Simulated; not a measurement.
# Charge state −3 of V_B in BP (F-43m), part 2 of 2

One charge state (−3) of a vacancy in BP (F-43m), run in a cell of 54 host atoms with 1 B taken out.

Plane-wave PAW DFT, r2SCAN; relaxation and single points of a defect supercell at fixed charge in a uniform background.

So far: Set-up; Relaxation, r2SCAN.

**3. Single point on the relaxed structure**

Level of this step: plane-wave PAW DFT, r2SCAN; single point of a charged defect supercell on the structure relaxed with r2SCAN; PAW set soft_1.

This run also reports how far each state near the gap is spread.

Input file qm3.point/input.yaml:

```yaml
crystal:
  checkpoint: "../qm3.relax.run"
  host: checkpoint
total_charge: -3
basis:
  ecutwfc: 500
  xc_grid: 2
hamiltonian:
  xc: r2scan
  pseudopotentials: { kind: paw, paw: { folder: soft_1 } }
kpoints:
  mp_grid: { grid: [2, 2, 2], shift: [0.5, 0.5, 0.5] }
scf:
  occupations: { method: fixed }
  max_iter: 80
output:
  forces: true
  eigenvalues: true
  charged_corrections:
    epsilon: 9.31
    static_epsilon: 9.42
    defect_position: [0.666667, 0.333333, 0.666667]
  eigenstates: { localisation: true }
  populations: true
checkpoint:
  read: "../qm3.relax.run"
  write: "../qm3.point.run"
  compress: false
  write_wavefunctions: false
  write_every: 100000
```

Started as:

```console
$ dft run input.yaml --threads 8 --pin off --max-ram 15073MiB --backend cpu --events-out ev --progress --plain --runs-dir out
```

Numbers of over 12 decimals in the logs are rounded to 6 here.

Log:

```text
[...]
crystal.checkpoint: the structure is that of <dir>, a `relax` run, at its step 5: its result, under r2scan at a charge of -3 e; 53 atoms read, 0 with a starting moment; crystal.structure_sha256 for this input is
[...]
Crystal: 53 atoms, lattice volume = 602.196 Å³
Basis set: ecut = 500 eV, 15353 PW (Γ), exchange–correlation on 144×144×144 points (8 copies of the dense FFT grid, shifted against one another)
Bands: 161, of which v1, the nominal top of the filled ones, is band 108 counted from 1 (107 counted from 0)
Symmetry: 1 space group operations
[...]
k-points: 4 of 8 (time reversal used)
[...]
SCF iter   1: F=—  HF=-24558.054360 eV  |F-HF|=—  |Δ(HF+E_count)|=         —  Δρ=7.24e-7  dr2=3.20e-9  dr2_τ=5.19e-11  ethr=4.70e-12  ⟨swp⟩=3.0  Hψ=1521  notcnv=0
[...]
SCF iter   2: F=-24558.054360 eV  HF=-24558.054360 eV  |F-HF|=6.73e-10  |Δ(HF+E_count)|=   1.05e-9  Δρ=4.66e-7  dr2=1.33e-9  dr2_τ=1.84e-11  ethr=1.48e-12  ⟨swp⟩=2.0  Hψ=1092  notcnv=0
SCF 1 converged in 2 iterations: F = -24558.054360 eV  dr2 = 1.33e-9
[...]
SCF converged after 2 iterations
Free energy (F): -24558.054360 eV
[...]
Internal energy: -24558.054360 eV  (E = F + TS)
E sigma→0 (E₀):  -24558.054360 eV
Fermi energy:    10.740517 eV
[...]
--- Forces (eV/Å), atoms counted from 1 ---
  atom   1  B      0.00202757    -0.00201040     0.00304579
  atom   2  P      0.00791430     0.00975947    -0.00287504
  [... 6 atoms left out ...]
  atom   9  B     -0.00359930    -0.00171952     0.00926002
  [... 1 atom left out ...]
  atom  11  B      0.00736925     0.00279553     0.00273787
  [... 10 atoms left out ...]
  atom  22  P      0.01109162     0.00917763     0.01934876
  [... 1 atom left out ...]
  atom  24  P      0.00056214     0.00155191     0.00765030
  [... 3 atoms left out ...]
  atom  28  P      0.00464809    -0.00196253     0.00632520
  atom  29  B      0.00878877    -0.00927341    -0.00799643
  [... 10 atoms left out ...]
  atom  40  P      0.00544598     0.00048643     0.00260903
  atom  41  B     -0.00751655     0.00497156    -0.00516710
  [... 3 atoms left out ...]
  atom  45  B     -0.00944040    -0.00642173     0.00549669
  [... 6 atoms left out ...]
  atom  52  B      0.00454672     0.00944821     0.00691415
  [... 1 atom left out ...]
  max |Σ_I F_I| component: 7.92e-4 eV/Å
--- Charged-cell corrections in eV (Makov–Payne, q = -3.000 e, ε = 9.310 of the electrons, 9.420 with the ions) ---
[...]
E_corr1          = +2.380537  (monopole, q²α_M/2εL)
  F Makov-Payne    = n/a  (the rows are of the electrons' constant alone; dft place-levels tells what screens the charge)
[...]
--- Band table (eV) ---
[...]
[... further k-points left out ...]
--- Löwdin populations: 53 sites ---
  site symbol       q [e]
     0      B      3.6962
     1      P      4.2982
  [... 6 atoms left out ...]
     8      B      3.6987
  [... 1 atom left out ...]
    10      B      3.6994
  [... 10 atoms left out ...]
    21      P      4.7113
  [... 1 atom left out ...]
    23      P      4.7138
  [... 3 atoms left out ...]
    27      P      4.7139
    28      B      3.7010
  [... 10 atoms left out ...]
    39      P      4.7139
    40      B      3.7013
  [... 3 atoms left out ...]
    44      B      3.7009
  [... 6 atoms left out ...]
    51      B      3.6995
  [... 1 atom left out ...]
  spilling = 0.009141 (of n_electrons = 216.000000)
```

Wall time 10 s (8 threads of Intel Xeon Platinum 8375C at 2.90GHz (Ice Lake), shared host); peak memory 2.6 GiB.

From eigenstates.tsv, first k-point; energies on the run's zero. The participation number counts the atoms that a state is spread over, of 53; bands count from 0.

| spin | band | energy (eV) | occupation | participation | largest share on | share |
| --- | --- | --- | --- | --- | --- | --- |
| both | 102 | 8.406 | 2.00 | 47.8 | P47 | 0.03 |
| both | 103 | 9.072 | 2.00 | 45.2 | P24 | 0.04 |
| both | 104 | 9.072 | 2.00 | 45.2 | P28 | 0.03 |
| both | 105 | 10.137 | 2.00 | 7.4 | P22 | 0.33 |
| both | 106 | 10.740 | 2.00 | 11.9 | P28 | 0.19 |
| both | 107 | 10.741 | 2.00 | 11.9 | P40 | 0.20 |
| both | 108 | 11.442 | 0.00 | 50.8 | P8 | 0.03 |
| both | 109 | 11.442 | 0.00 | 50.8 | P40 | 0.03 |
| both | 110 | 11.464 | 0.00 | 49.1 | P14 | 0.03 |
| both | 111 | 11.752 | 0.00 | 45.9 | P36 | 0.03 |
| both | 112 | 11.752 | 0.00 | 46.0 | P6 | 0.03 |

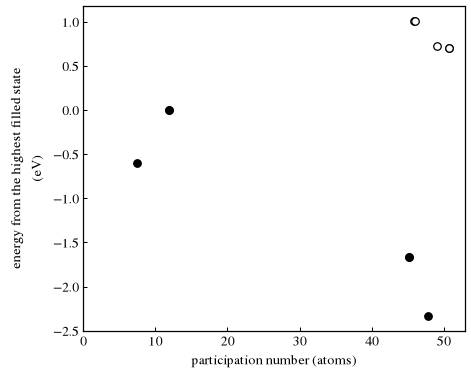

States next to the filling edge at the first k-point: energy against spread. Filled marks are occupied, open marks empty.

Under r2SCAN at the first k-point of a 2×2×2 shifted mesh, the highest filled state is spread over 12 of 53 atoms, and the lowest empty one, 0.70 eV above it, is spread over 51 of 53 atoms.

Valence electrons by atom (Löwdin), nearest atoms first, with the excess over far atoms of the same element, which can also hold differences between inequivalent host sites (the log counts sites from 0):

```csv
atom,distance from the centre (Å),electrons,excess
P22,1.79,4.711,0.408
P28,1.82,4.714,0.411
P40,1.82,4.714,0.411
P24,1.82,4.714,0.411
B45,3.13,3.701,0.001
B29,3.13,3.701,0.001
B41,3.13,3.701,0.001
B52,3.14,3.700,0.000
```

From the caveats of place-levels on the r2SCAN run of this state at a 2×2×2 shifted mesh, each cut to its opening words:

- charge −3: it parts from the run at its places by a charge that spreads by about 1.5 Å along one vector (1.3 Å or more is wide), by its potential at epsilon 9.31, taken [...]
- charge −3: a band-filling correction moves a carrier to the host's band edge, which changes its energy by -0.746 eV
- charge −3: its alignment with the host at atomic sites is doubtful: the mean over the far sites moves by +0.2812 eV from their farther parts to their nearer, more than [...]

**4. Results**

| Quantity | Value |
| --- | --- |
| charge | −3 |
| total moment | none, the run has no spin polarisation |
| energy gained in the first finished relaxation of this state as set up | 1.63 eV, from the randomly displaced start |
| largest displacement from the ideal sites | 0.14 Å |
| atoms nearest to the centre | P 1.79, P 1.82, P 1.82, P 1.82, B 3.13, B 3.13, B 3.13, B 3.14, B 3.14, B 3.14, B 3.14, B 3.14, B 3.14, B 3.14 Å |
| highest filled state at the first k-point | spread over 12 of 53 atoms |
| lowest empty state at the first k-point | 0.70 eV above it, spread over 51 of 53 atoms |

In words: At charge −3 the cell relaxes by 1.63 eV from its start (a figure that depends in part on that start) in its first finished relaxation; after the last one (r2SCAN) atoms stand up to 0.14 Å from the ideal sites; at the first k-point the highest filled state is spread over 12 of 53 atoms and the lowest empty one lies 0.70 eV above it. place-levels (r2SCAN) holds charge −3 at 0 μB (lowest) and 2 μB (0.63 eV over the lowest), and puts (−2/−3) at 1.35 eV (with band filling) (no change of the lowest state) above the valence top, with a gap of 1.34 eV. The energy fell by 1.629 eV from the randomly displaced start; against the sites as typed, P22 ends farthest off, by 0.14 Å, once the mean shift is taken out. Against a neutral run at the same places, place-levels reads the difference in charge as wide (1.46 Å where it is widest against the cell, wide from 1.34 Å); the carrier so read can be that of either run. Under r2SCAN at a 2×2×2 shifted mesh, the place-levels run that reads this state adds a band-filling term of -0.75 eV, which it does where it finds carriers beyond a band edge of the host. Limits: r2SCAN makes the gap too small and tends to spread out bound carriers.

[Logs are printed without paths, hosts, clocks, repeated set-up lines and the standing remarks that a program may print on its own settings, such as how far it seeks lower states.]

[Hosts, paths, dates, database ids (printed as entryN), source tags and the programs' standing remarks are cut or masked in the printed files.]

[A defect's name tells the site on which it was built; relaxed atoms can leave that site.]

[For some hosts the program warned that the k-mesh of the response run may be too coarse for force constants and the static dielectric constant; such warnings are not shown here.]
